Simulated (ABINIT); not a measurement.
# Bands of LiCl along high-symmetry lines

LiCl in the cubic space group Fm3̄m, a = 5.130 Å. These bands were calculated in ABINIT with the LDA functional (a plane-wave cutoff of 898 eV). Dots are the computed points. Zero is the top of the valence band.

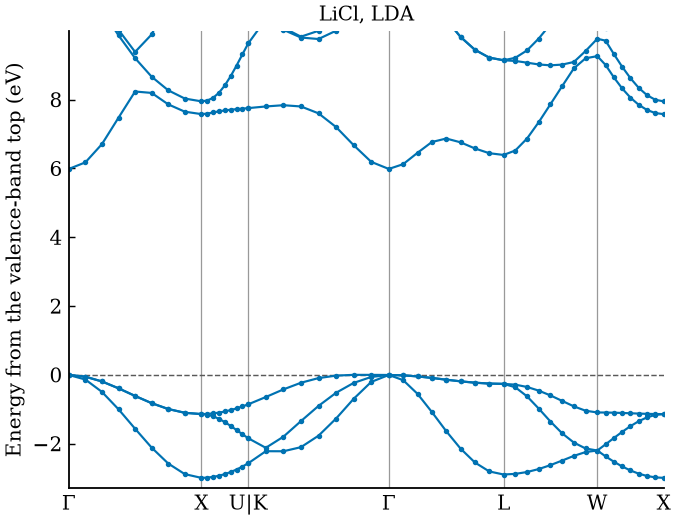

## Exercises

1. Where on the path does the valence band peak?
2. Where does the lowest empty state lie?
3. Is the gap on this path direct, and how large is it?

## Answers

1. Between Γ and K (about 25 % of the way from Γ).
2. At Γ.
3. It is indirect, but only by 3 meV: 5.99 eV.

LDA as a rule gives too small a gap, so the measured one is probably larger.

Measured cost of this study's runs, whether or not they are used above (ABINIT, LDA, LiCl, 2 atoms, cutoff 33 Ha), all on 4 MPI ranks of Arm Neoverse V1, shared host:

| run | k-mesh | wall time |
| --- | --- | --- |
| SCF | 8×8×8 | 6.2 s |
| bands | – | 5.5 s |

Each time is that of one step. Some steps read the files of earlier runs, which need not all be listed here.
